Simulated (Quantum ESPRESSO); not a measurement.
# Bands by layer and vacuum level of monolayer T-NbTe2, part 2 of 7

Aim: the bands that angle-resolved photoemission would see on monolayer T-NbTe2, and the vacuum level. The plain 1×1 cell leaves out the charge-density wave that the real sheet forms. Spin–orbit coupling is left out of the bands unless a step names it.

Quantum ESPRESSO 7.5; DFT, PBEsol, plane waves, ultrasoft GBRV pseudopotentials, scalar-relativistic (the session's first sound run).

So far. Step 2 (The crystal that the slab is cut from): The run ends at a pressure of -3.20 GPa, with forces up to 0.11 eV/Å.

### Step 3. Relaxing the atoms

System of this step: NbTe2. The cell holds 3 atoms: 2 Te and 1 Nb. Cell: a = 3.720 Å, b = 3.720 Å, c = 18.637 Å, α = 90.0°, β = 90.0°, γ = 120.0°. It derives from NbTe2. How the cell was made: sheets cut from a layered crystal; 1 sheet. Regions: L1, 1 atom (1 Te); L2, 1 atom (1 Nb); L3, 1 atom (1 Te). Vacuum lies along c.

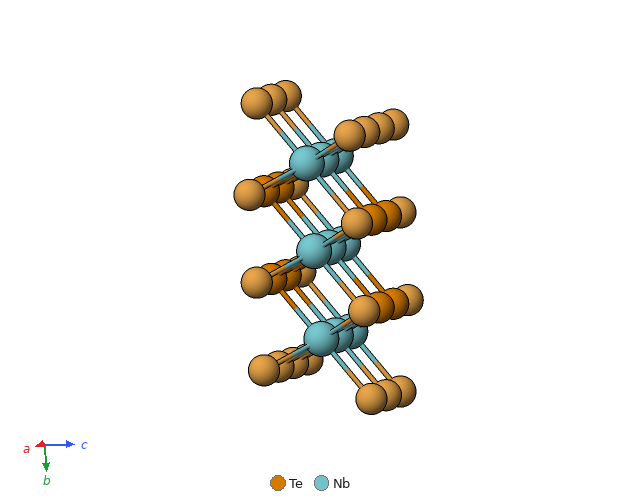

The cell of this step (tellurium orange, niobium teal). 2×2×1 cells are drawn. Some periodic images of atoms are drawn too.

Levels and vacuum steps follow bond lengths, so the atoms are relaxed first. A dispersion term is on.

Input file relax.in:

```
&control
  calculation = 'relax'
  prefix = 'pes'
  outdir = './tmp'
  pseudo_dir = './pp'
  tprnfor = .true.
  nstep = 45
  forc_conv_thr = 0.00117
/
&system
  ibrav = 0
  nat = 3
  ntyp = 2
  ecutwfc = 40.0
  ecutrho = 200.0
  occupations = 'smearing'
  nbnd = 21
  smearing = 'fd'
  degauss = 0.00367
  vdw_corr = 'dft-d3'
  dftd3_version = 4
/
&electrons
  conv_thr = 1.8e-08
  mixing_beta = 0.3
  electron_maxstep = 120
  mixing_mode = 'local-TF'
/
&ions
/
ATOMIC_SPECIES
Te 127.6000 te_pbesol_v1.uspp.F.UPF
Nb 92.9064 nb_pbesol_v1.uspp.F.UPF
CELL_PARAMETERS angstrom
 3.720464079 0.000000000 0.000000000
 -1.860232040 3.222016407 0.000000000
 0.000000000 0.000000000 18.636577202
ATOMIC_POSITIONS crystal
Te 0.333333333 0.666666667 0.597565587
Nb 0.000000000 0.000000000 0.500000000
Te 0.666666667 0.333333333 0.402434413
K_POINTS automatic
12 12 1 0 0 0
```

The run is started by

```console
OMP_NUM_THREADS=1 mpirun -n 4 pw.x -nk 4 -in relax.in > relax.out
```

The program printed:

```text
[banner, memory and clock lines left out]
Program PWSCF v.7.5 starts

          URL

     Message from routine setup:
     using ibrav=0 with symmetry is DISCOURAGED, use correct ibrav instead

     G-vector sticks info

     bravais-lattice index     =            0
     lattice parameter (alat)  =       7.0307  a.u.
     unit-cell volume          =    1507.6052 (a.u.)^3
     number of atoms/cell      =            3
     number of atomic types    =            2
     number of electrons       =        25.00
     number of Kohn-Sham states=           21
     kinetic-energy cutoff     =      40.0000  Ry
     charge density cutoff     =     200.0000  Ry
     scf convergence threshold =      1.8E-08
     mixing beta               =       0.3000
     number of iterations used =            8  local-TF  mixing
     energy convergence thresh.=      1.0E-04
     force convergence thresh. =      1.2E-03
     Exchange-correlation= SLA  PW   PSX  PSC
                           (   1   4  10   8   0   0   0)
     nstep                     =           45

     celldm(1)=   7.030658  celldm(2)=   0.000000  celldm(3)=   0.000000
     celldm(4)=   0.000000  celldm(5)=   0.000000  celldm(6)=   0.000000

     crystal axes: (cart. coord. in units of alat)
               a(1) = (   1.000000   0.000000   0.000000 )
               a(2) = (  -0.500000   0.866025   0.000000 )
               a(3) = (   0.000000   0.000000   5.009208 )

     reciprocal axes: (cart. coord. in units 2 pi/alat)
               b(1) = (  1.000000  0.577350 -0.000000 )
               b(2) = (  0.000000  1.154701  0.000000 )
               b(3) = (  0.000000 -0.000000  0.199632 )

     PseudoPot. # 1 for Te read from file:
     ./pp/te_pbesol_v1.uspp.F.UPF
     Pseudo is Ultrasoft + core correction, Zval =  6.0
     Generated by new atomic code, or converted to UPF format
     Using radial grid of  891 points,  5 beta functions with:
                l(1) =   0
                l(2) =   0
                l(3) =   1
                l(4) =   1
                l(5) =   2
     Q(r) pseudized with  6 coefficients,  rinner =    1.800   1.800   1.800
                                                       1.800   1.800

     PseudoPot. # 2 for Nb read from file:
     ./pp/nb_pbesol_v1.uspp.F.UPF
     Pseudo is Ultrasoft + core correction, Zval = 13.0
     Generated by new atomic code, or converted to UPF format
     Using radial grid of  887 points,  6 beta functions with:
                l(1) =   0
                l(2) =   0
                l(3) =   1
                l(4) =   1
                l(5) =   2
                l(6) =   2
     Q(r) pseudized with  6 coefficients,  rinner =    1.000   1.000   1.000
                                                       1.000   1.000

     atomic species   valence    mass     pseudopotential
     Te                6.00   127.60000     Te( 1.00)
     Nb               13.00    92.90640     Nb( 1.00)

     12 Sym. Ops., with inversion, found

   Cartesian axes

     site n.     atom                  positions (alat units)
         1        Te     tau(   1) = (  -0.0000000   0.5773503   2.9933301  )
         2        Nb     tau(   2) = (   0.0000000   0.0000000   2.5046038  )
         3        Te     tau(   3) = (   0.5000000   0.2886751   2.0158775  )

     DFT-D3 Dispersion Correction (3-body terms):
       Reference C6 values for interpolation:

         atom   Coordination number   C6
         Nb         0.000          2950.50
         Nb         1.954          1161.16
         Nb         2.922           857.79
         Te         0.000           851.07
         Te         0.981           850.20
         Te         1.964           837.16

       Values used:

         atom   Coordination number  R0_AB[au]  C6      C8
         Te         3.819            3.676    837.16  84978.05
         Nb         7.673            3.647    857.79 111659.18
         Te         3.819            3.676    837.16  84978.05

         Molecular C6 ( Ry / a.u.^6 ) =      7587.67

     number of k points=    19  Fermi-Dirac smearing, width (Ry)=  0.0037
                       cart. coord. in units 2pi/alat
        k(    1) = (   0.0000000   0.0000000   0.0000000), wk =   0.0138889
        k(    2) = (   0.0000000   0.0962250   0.0000000), wk =   0.0833333
        k(    3) = (   0.0000000   0.1924501   0.0000000), wk =   0.0833333
        k(    4) = (   0.0000000   0.2886751   0.0000000), wk =   0.0833333
        k(    5) = (   0.0000000   0.3849002   0.0000000), wk =   0.0833333
        k(    6) = (   0.0000000   0.4811252   0.0000000), wk =   0.0833333
        k(    7) = (   0.0000000  -0.5773503   0.0000000), wk =   0.0416667
        k(    8) = (   0.0833333   0.1443376   0.0000000), wk =   0.0833333
        k(    9) = (   0.0833333   0.2405626   0.0000000), wk =   0.1666667
        k(   10) = (   0.0833333   0.3367877   0.0000000), wk =   0.1666667
        k(   11) = (   0.0833333   0.4330127   0.0000000), wk =   0.1666667
        k(   12) = (   0.0833333   0.5292377   0.0000000), wk =   0.1666667
        k(   13) = (   0.1666667   0.2886751   0.0000000), wk =   0.0833333
        k(   14) = (   0.1666667   0.3849002   0.0000000), wk =   0.1666667
        k(   15) = (   0.1666667   0.4811252   0.0000000), wk =   0.1666667
        k(   16) = (   0.1666667   0.5773503   0.0000000), wk =   0.0833333
        k(   17) = (   0.2500000   0.4330127   0.0000000), wk =   0.0833333
        k(   18) = (   0.2500000   0.5292377   0.0000000), wk =   0.1666667
        k(   19) = (   0.3333333   0.5773503   0.0000000), wk =   0.0277778

     Dense  grid:    72027 G-vectors     FFT dimensions: (  32,  32, 160)

     Smooth grid:    51531 G-vectors     FFT dimensions: (  30,  30, 144)

     Initial potential from superposition of free atoms

     starting charge      24.9971, renormalised to      25.0000

     negative rho (up, down):  2.089E-03 0.000E+00
     Starting wfcs are   21 randomized atomic wfcs

     per-process dynamical memory:    62.7 Mb

     Self-consistent Calculation

     iteration #  1     ecut=    40.00 Ry     beta= 0.30
     Davidson diagonalization with overlap
     ethr =  1.00E-02,  avg # of iterations =  7.7

     Threshold (ethr) on eigenvalues was too large:
     Diagonalizing with lowered threshold

     Davidson diagonalization with overlap
     ethr =  9.87E-04,  avg # of iterations =  1.1

     negative rho (up, down):  1.495E-03 0.000E+00

     total energy              =    -170.97480446 Ry
     estimated scf accuracy    <       0.25658959 Ry

     iteration #  2     ecut=    40.00 Ry     beta= 0.30
[...]
iteration #  9     ecut=    40.00 Ry     beta= 0.30
[...]
End of self-consistent calculation

[...]
k = 0.0000-0.5774 0.0000 (  6464 PWs)   bands (ev):

[...]
the Fermi energy is     0.3158 ev

!    total energy              =    -170.94867474 Ry
     estimated scf accuracy    <          1.9E-10 Ry
     smearing contrib. (-TS)   =      -0.00154564 Ry
     internal energy E=F+TS    =    -170.94712910 Ry

     The total energy is F=E-TS. E is the sum of the following terms:
     one-electron contribution =    -634.01338116 Ry
     hartree contribution      =     318.17685877 Ry
     xc contribution           =     -46.98290838 Ry
     ewald contribution        =     191.94324846 Ry
     DFT-D3 Dispersion         =      -0.07094679 Ry

     convergence has been achieved in   9 iterations

[...]
Forces acting on atoms (cartesian axes, Ry/au):

     atom    1 type  1   force =    -0.00000000    0.00000000   -0.00218084
     atom    2 type  2   force =     0.00000000   -0.00000000    0.00000000
     atom    3 type  1   force =     0.00000000    0.00000000    0.00218084

     Total force =     0.003084     Total SCF correction =     0.000006
     Energy error            =      1.6E-04 Ry
     Gradient error          =      2.2E-03 Ry/Bohr

     number of scf cycles    =   4
     number of bfgs steps    =   3

     energy             old  =    -170.9485166525 Ry
     energy             new  =    -170.9486747387 Ry

     CASE: energy            _new < energy            _old

     new trust radius        =       0.0100091810 bohr
     new conv_thr            =       0.0000000003 Ry

ATOMIC_POSITIONS (crystal)
Te               0.3333333330        0.6666666670        0.5960740209
Nb               0.0000000000       -0.0000000000        0.5000000000
Te               0.6666666670        0.3333333330        0.4039259791

     XML data file
     NEW-OLD atomic charge density approx. for the potential

[...]
per-process dynamical memory:    90.6 Mb

     Self-consistent Calculation

     iteration #  1     ecut=    40.00 Ry     beta= 0.30
     Davidson diagonalization with overlap
     ethr =  1.00E-06,  avg # of iterations =  3.1

     Threshold (ethr) on eigenvalues was too large:
     Diagonalizing with lowered threshold

     Davidson diagonalization with overlap
     ethr =  5.65E-08,  avg # of iterations =  2.1

     negative rho (up, down):  2.216E-03 0.000E+00

     total energy              =    -170.94869662 Ry
     estimated scf accuracy    <       0.00001523 Ry

     iteration #  2     ecut=    40.00 Ry     beta= 0.30
     Davidson diagonalization with overlap
     ethr =  6.09E-08,  avg # of iterations =  1.0

     negative rho (up, down):  2.214E-03 0.000E+00

     total energy              =    -170.94869578 Ry
     estimated scf accuracy    <       0.00000536 Ry

     iteration #  3     ecut=    40.00 Ry     beta= 0.30
     Davidson diagonalization with overlap
     ethr =  2.15E-08,  avg # of iterations =  1.6

     negative rho (up, down):  2.215E-03 0.000E+00

     total energy              =    -170.94869631 Ry
     estimated scf accuracy    <       0.00000021 Ry

     iteration #  4     ecut=    40.00 Ry     beta= 0.30
     Davidson diagonalization with overlap
     ethr =  8.34E-10,  avg # of iterations =  2.0

     negative rho (up, down):  2.215E-03 0.000E+00

     total energy              =    -170.94869633 Ry
     estimated scf accuracy    <       0.00000006 Ry

     iteration #  5     ecut=    40.00 Ry     beta= 0.30
     Davidson diagonalization with overlap
     ethr =  2.35E-10,  avg # of iterations =  2.0

     negative rho (up, down):  2.215E-03 0.000E+00

     total energy              =    -170.94869633 Ry
     estimated scf accuracy    <          6.6E-09 Ry

     iteration #  6     ecut=    40.00 Ry     beta= 0.30
     Davidson diagonalization with overlap
     ethr =  2.64E-11,  avg # of iterations =  2.2

     negative rho (up, down):  2.215E-03 0.000E+00

     total energy              =    -170.94869633 Ry
     estimated scf accuracy    <          1.4E-09 Ry

     iteration #  7     ecut=    40.00 Ry     beta= 0.30
     Davidson diagonalization with overlap
     ethr =  5.77E-12,  avg # of iterations =  2.0

     negative rho (up, down):  2.218E-03 0.000E+00

     End of self-consistent calculation

[...]
k = 0.0000-0.5774 0.0000 (  6464 PWs)   bands (ev):

[...]
k = 0.0833 0.5292 0.0000 (  6449 PWs)   bands (ev):

[...]
3.9386   4.9971   5.4887   6.6283   6.9543

          k = 0.1667 0.2887 0.0000 (  6443 PWs)   bands (ev):

[...]
3.6341   5.2946   5.7883   6.2878   7.1178

          k = 0.1667 0.3849 0.0000 (  6442 PWs)   bands (ev):

[...]
4.0060   5.8119   6.0623   6.5161   6.7438

          k = 0.1667 0.4811 0.0000 (  6459 PWs)   bands (ev):

[...]
4.1085   5.4543   6.0772   6.6200   7.1489

          k = 0.1667 0.5774 0.0000 (  6473 PWs)   bands (ev):

   -54.9759 -31.1772 -31.1139 -31.0018 -10.4221 -10.2005  -4.6824  -3.7690
    -2.7013  -2.4574  -2.0906  -1.6999   0.5776   1.7674   1.9909   2.9804
     3.9136   5.5487   5.6921   7.0620   7.4937

          k = 0.2500 0.4330 0.0000 (  6457 PWs)   bands (ev):

   -54.9764 -31.1645 -31.1182 -31.0034 -10.4377 -10.3922  -4.1095  -3.7427
    -2.6901  -2.5156  -2.4597  -1.6796   1.0437   1.2313   2.0593   2.5691
     4.1760   5.7886   6.1255   6.6092   7.0665

          k = 0.2500 0.5292 0.0000 (  6470 PWs)   bands (ev):

   -54.9756 -31.1655 -31.1307 -31.0009 -10.3097 -10.2210  -4.2923  -3.7609
    -3.1285  -2.5560  -2.2761  -1.9544   1.0267   1.5179   1.8686   2.8596
     3.9006   5.5069   6.2450   6.8458   7.7449

          k = 0.3333 0.5774 0.0000 (  6501 PWs)   bands (ev):

   -54.9753 -31.1506 -31.1506 -31.0000 -10.2113 -10.2113  -3.8977  -3.7710
    -3.7710  -2.5115  -2.1870  -2.1870   1.4330   1.4728   1.4728   3.3796
     3.3796   5.3335   6.8981   6.8981   7.3604

     the Fermi energy is     0.3159 ev

!    total energy              =    -170.94869633 Ry
     estimated scf accuracy    <          2.3E-10 Ry
     smearing contrib. (-TS)   =      -0.00153465 Ry
     internal energy E=F+TS    =    -170.94716168 Ry

     The total energy is F=E-TS. E is the sum of the following terms:
     one-electron contribution =    -634.92610559 Ry
     hartree contribution      =     318.63302793 Ry
     xc contribution           =     -46.98937797 Ry
     ewald contribution        =     192.40630405 Ry
     DFT-D3 Dispersion         =      -0.07101011 Ry

     convergence has been achieved in   7 iterations

     negative rho (up, down):  2.218E-03 0.000E+00

     Forces acting on atoms (cartesian axes, Ry/au):

     atom    1 type  1   force =     0.00000000    0.00000000    0.00002527
     atom    2 type  2   force =     0.00000000   -0.00000000    0.00000000
     atom    3 type  1   force =    -0.00000000   -0.00000000   -0.00002527

     Total force =     0.000036     Total SCF correction =     0.000021
     SCF correction compared to forces is large: reduce conv_thr to get better values
     Energy error            =      2.2E-05 Ry
     Gradient error          =      2.5E-05 Ry/Bohr

     bfgs converged in   5 scf cycles and   4 bfgs steps
     (criteria: energy <  1.0E-04 Ry, force <  1.2E-03 Ry/Bohr)

     End of BFGS Geometry Optimization

     Final energy             =    -170.9486963326 Ry

     File ./tmp/pes.bfgs deleted, as requested
Begin final coordinates

ATOMIC_POSITIONS (crystal)
Te               0.3333333330        0.6666666670        0.5960740209
Nb               0.0000000000       -0.0000000000        0.5000000000
Te               0.6666666670        0.3333333330        0.4039259791
End final coordinates

     XML data file, charge density, pseudopotentials, collected wavefunctions

                                        0.00s GPU  (     841 calls)
```

Run time: 41 s. Hardware: 4 MPI ranks of Intel Xeon 6975P-C (Granite Rapids), shared host; 2.7 min of CPU time.

The steps of the relaxation:

```csv
step,energy less that of the first step (eV),largest force (eV/Å)
1,0.0000,0.2915
2,-0.0031,0.2298
3,-0.0057,0.1609
4,-0.0079,0.0561
5,-0.0081,0.0006
```

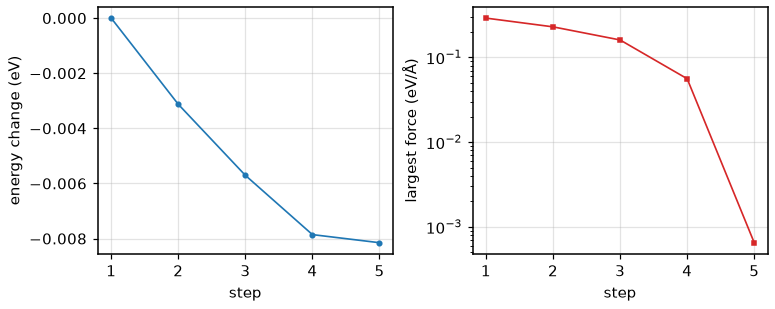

Energy and largest force along the relaxation.

The atoms that moved most (Å):

```csv
atom,dx,dy,dz,length
Te3,0.000,0.000,0.028,0.028
Te1,0.000,0.000,-0.028,0.028
```

The relaxed structure:

```
CELL_PARAMETERS angstrom
3.72046 0.00000 0.00000
-1.86023 3.22201 0.00000
0.00000 0.00000 18.63658
ATOMIC_POSITIONS crystal
Te 0.33333 0.66667 0.59607
Nb 0.00000 0.00000 0.50000
Te 0.66667 0.33333 0.40393
```

Numbers from this step:

```yaml
free_energy: -2325.8755 eV
fermi_energy: 0.3159 eV
```

The relaxation ends 2.7 meV an atom lower, with a largest force of 6.5e-4 eV/Å.

(Continued in part 3 of 7.)

[Logs are printed without paths, hosts, clocks, repeated set-up lines and the standing remarks that a program may print on its own settings, such as how far it seeks lower states.]

[Hosts, paths, dates, database ids (printed as entryN), source tags and the programs' standing remarks are cut or masked in the printed files.]

[Maps of the electrostatic potential energy from the unnamed code leave out the sawtooth potential of an applied field or a dipole correction, so their vacuum need not be flat; work functions include it.]
